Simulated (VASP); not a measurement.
# Electron bands of InSe by AM05 and TB-mBJ

InSe, hexagonal, space group P6̄m2 (No. 187); a = 4.022 Å and c = 18.981 Å. The same cell and path were run with AM05 and TB-mBJ in VASP. Each set has its zero at its own valence-band top.

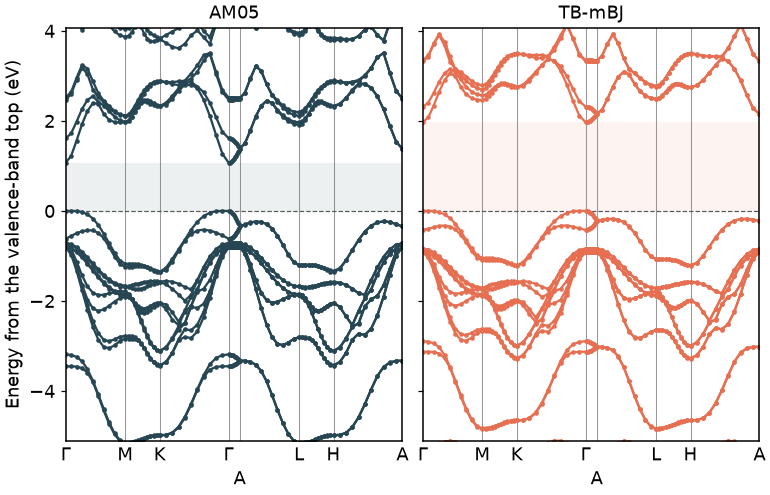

| functional | gap on the path (eV) | smallest vertical gap (eV) | valence top | conduction bottom |
| --- | --- | --- | --- | --- |
| AM05 | 1.07 | 1.07 | between Γ and K (about 9 % of the way from Γ) | Γ |
| TB-mBJ | 1.97 | 1.97 | Γ | Γ |

TB-mBJ gives the widest gap on this path, 1.97 eV, and AM05 the narrowest, 1.07 eV: 0.90 eV apart. The place of a band edge changes with the functional, as the table shows. No spin–orbit coupling is included, which for In changes the bands noticeably.

Values given without a source come from calculations.

Run times and hardware (VASP, SCF and bands, InSe, 8 atoms, k-mesh 7×7×2, cutoff 400 eV), all on 4 MPI ranks of Intel Xeon 6975P-C (Granite Rapids), shared host:

| level | wall time |
| --- | --- |
| AM05 | 2.2 min |
| TB-mBJ | 5.5 min |
